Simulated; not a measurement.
Geometry relaxation of H₂O₂

System: H₂O₂.
Method: RKS PBE0-D4/def2-TZVP.

Figures and captions count atoms from 1; the log counts them from 0 in places.

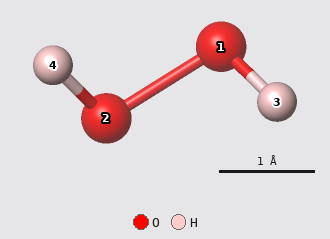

Fig. 1: The structure as given in the input (ball-and-stick view, seen on its broad side; atoms are numbered from 1 in the order of the input). Bond lengths as drawn: H–O 0.97 Å and O–O 1.42 Å.

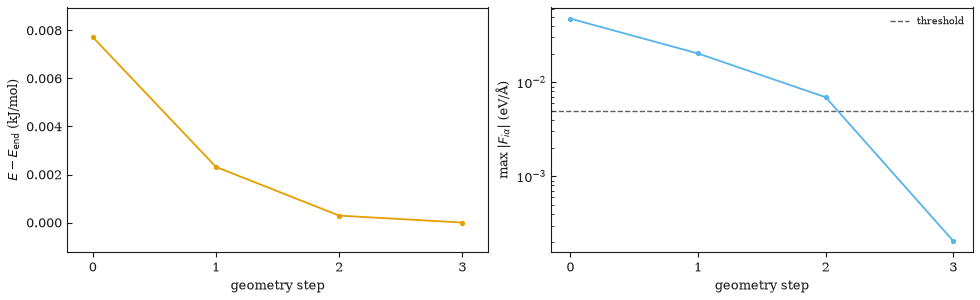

Fig. 2: Progress of the relaxation, step by step (the first geometry is step 0 here and step 1 in the log). The energy falls by 0.01 kJ/mol in 3 geometry steps. Largest force component: 0.048 eV/Å at the start, 0.0002 eV/Å at the end. No atom moves by more than 0.005 Å after the best rigid fit.

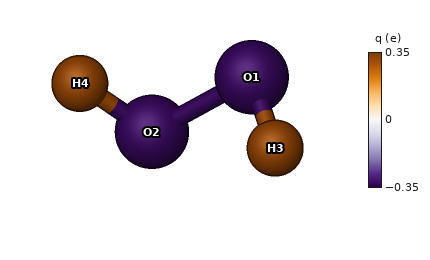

Fig. 3: Mulliken charges, as the colour of each atom (ball-and-stick view, seen at a tilt; atoms are numbered from 1 in the order of the input; Mulliken charges depend strongly on the basis). By element: O −0.33 and H +0.33 e.

The input and output of the run follow.

### Input file
```yaml
crystal:
  periodic: [false, false, false]
  atoms:
    - {symbol: O, position_ang: [-0.394571, -0.319948, 1.484408]}
    - {symbol: O, position_ang: [0.828758, 0.190732, 0.963565]}
    - {symbol: H, position_ang: [-0.826788, -0.625897, 0.676843]}
    - {symbol: H, position_ang: [0.724253, 1.135563, 1.132286]}
basis:
  gaussian: {orbitals: def2-TZVP}
hamiltonian: {xc: pbe0, dispersion: d4}
relax: {f_tol: 0.005, max_steps: 200}
```

Command:
```bash
dft run in.yaml --threads 4 --pin off --events-out ev --progress --plain --max-ram 9574MiB
```

### What the program printed
```
Functional definition: PBE0
  name "PBE0"
  cite "Adamo & Barone, J. Chem. Phys. 110, 6158 (1999) doi:10.1063/1.478522"
  cite "Perdew, Burke & Ernzerhof, Phys. Rev. Lett. 77, 3865 (1996) doi:10.1103/PhysRevLett.77.3865"
  parent pbe
  parameter a = 0.25
  parameter kappa = 0.804
  parameter beta = 0.06672455060314922
  exchange = (1 - a)*pbe_x(kappa = kappa, mu = beta*pi^2/3) + a*exact_x
  correlation = pbe_c(beta = beta)
390 factors; their error is unknown
mean field evaluation 1: about -4119.0698 eV, gradient 3.7e1 eV
mean field evaluation 2: about -4118.2472 eV, gradient 4.4e1 eV
mean field evaluation 4: about -4121.2904 eV, gradient 3.0e-1 eV
mean field evaluation 8: about -4121.2956 eV, gradient 6.4e-3 eV
mean field -4121.29559662 eV, -151.4548196615 hartree, gradient 2.1e-5 eV, S^2 0.000000; 0 other end points of the search recorded, 0 dependent functions left out
the calculation of the forces begins
reference -4121.29561218 eV, -151.4548202332 hartree; 9, 9 occupied and 65, 65 virtual orbitals, 390 factors
relax step   1: F+E_penalty+E_count = -4121.31031798 eV  Δ(F+E_penalty+E_count) = +0.000e0 eV  max|allowed force component| = 4.755e-2 eV/Å  Δτ_max = 0.0000 Å  (23 SCF iters, accepted)
these checks for a lower state are left out or cut short: starts, cluster_reference, orbital_swaps, neighbouring_geometries, increment
390 factors; their error is unknown
mean field evaluation 16: about -4121.2907 eV, gradient 1.7e-4 eV
mean field -4121.29565475 eV, -151.4548217974 hartree, gradient 2.2e-5 eV, S^2 0.000000; 0 other end points of the search recorded, 0 dependent functions left out
the calculation of the forces begins
reference -4121.29567029 eV, -151.4548223686 hartree; 9, 9 occupied and 65, 65 virtual orbitals, 390 factors
relax step   2: F+E_penalty+E_count = -4121.31037440 eV  Δ(F+E_penalty+E_count) = -5.642e-5 eV  max|allowed force component| = 2.026e-2 eV/Å  Δτ_max = 0.0015 Å  (29 SCF iters, accepted)
these checks for a lower state are left out or cut short: starts, cluster_reference, orbital_swaps, neighbouring_geometries, increment
390 factors; their error is unknown
mean field -4121.29567723 eV, -151.4548226237 hartree, gradient 2.0e-5 eV, S^2 0.000000; 0 other end points of the search recorded, 0 dependent functions left out
the calculation of the forces begins
reference -4121.29569276 eV, -151.4548231944 hartree; 9, 9 occupied and 65, 65 virtual orbitals, 390 factors
relax step   3: F+E_penalty+E_count = -4121.31039543 eV  Δ(F+E_penalty+E_count) = -2.104e-5 eV  max|allowed force component| = 6.941e-3 eV/Å  Δτ_max = 0.0018 Å  (29 SCF iters, accepted)
these checks for a lower state are left out or cut short: starts, cluster_reference, orbital_swaps, neighbouring_geometries, increment
390 factors; their error is unknown
mean field evaluation 32: about -4121.2957 eV, gradient 8.9e-5 eV
mean field -4121.29568026 eV, -151.4548227349 hartree, gradient 1.7e-5 eV, S^2 0.000000; 0 other end points of the search recorded, 0 dependent functions left out
the calculation of the forces begins
reference -4121.29569578 eV, -151.4548233055 hartree; 9, 9 occupied and 65, 65 virtual orbitals, 390 factors
relax step   4: F+E_penalty+E_count = -4121.31039813 eV  Δ(F+E_penalty+E_count) = -2.697e-6 eV  max|allowed force component| = 2.046e-4 eV/Å  Δτ_max = 0.0008 Å  (29 SCF iters, accepted)
390 factors; their error is unknown
mean field -4121.29568026 eV, -151.4548227349 hartree, gradient 2.1e-5 eV, S^2 0.000000; 1 other end points of the search recorded, 0 dependent functions left out
the calculation of the forces begins
reference -4121.29569578 eV, -151.4548233055 hartree; 9, 9 occupied and 65, 65 virtual orbitals, 390 factors
Total energy: -4121.31041366 eV, -151.4553641775 hartree
Atom 0 at    -0.396659    -0.316960     1.483379 Å, force    -0.000204    -0.000140     0.000036 eV/Å
Atom 1 at     0.828091     0.191832     0.960363 Å, force     0.000176     0.000132    -0.000036 eV/Å
Atom 2 at    -0.826160    -0.629631     0.677954 Å, force    -0.000175    -0.000173    -0.000014 eV/Å
Atom 3 at     0.726380     1.135208     1.135406 Å, force     0.000203     0.000182     0.000015 eV/Å
Dipole moment:    -0.198370     0.235524    -0.235404 e Å
```

### Trajectory as extended XYZ (Å, eV, eV/Å), 4 frames, from step=1 to step=4
```
4
Properties=species:S:1:pos:R:3:forces:R:3 step=1 energy=-4121.31032
O    -0.3946   -0.3199    1.4844   -0.0475  -0.0182  -0.0273
O     0.8288    0.1907    0.9636    0.0324   0.0387  -0.0107
H    -0.8268   -0.6259    0.6768    0.0150   0.0079   0.0377
H     0.7243    1.1356    1.1323    0.0001  -0.0284   0.0003
4
Properties=species:S:1:pos:R:3:forces:R:3 step=2 energy=-4121.31037
O    -0.3953   -0.3190    1.4838   -0.0203  -0.0034  -0.0013
O     0.8287    0.1913    0.9626    0.0167   0.0108  -0.0100
H    -0.8267   -0.6272    0.6774    0.0063   0.0016   0.0085
H     0.7251    1.1354    1.1333   -0.0028  -0.0089   0.0027
4
Properties=species:S:1:pos:R:3:forces:R:3 step=3 energy=-4121.31040
O    -0.3963   -0.3176    1.4834   -0.0015   0.0022   0.0069
O     0.8284    0.1917    0.9611    0.0020  -0.0029  -0.0041
H    -0.8264   -0.6289    0.6779    0.0008  -0.0011  -0.0045
H     0.7259    1.1353    1.1348   -0.0013   0.0018   0.0017
4
Properties=species:S:1:pos:R:3:forces:R:3 step=4 energy=-4121.31040
O    -0.3967   -0.3170    1.4834   -0.0002  -0.0001   0.0000
O     0.8281    0.1918    0.9604    0.0002   0.0001   0.0000
H    -0.8262   -0.6296    0.6780   -0.0002  -0.0002   0.0000
H     0.7264    1.1352    1.1354    0.0002   0.0002   0.0000
```

### Key numbers

```csv
quantity,value
outcome,converged
total energy,−4121.3104 eV
mean-field energy,−4121.2957 eV
dispersion energy,−0.0147 eV
SCF solution under orbital rotations,stable
largest force (length of the vector) at the end,under 0.001 eV/Å
dipole moment,1.86 D
hardware,"4 threads of Arm Neoverse V2, 23 GiB of memory available, shared host"
wall time,1.4 s (CPU time 4.3 s)
peak memory,0.4 GiB
```
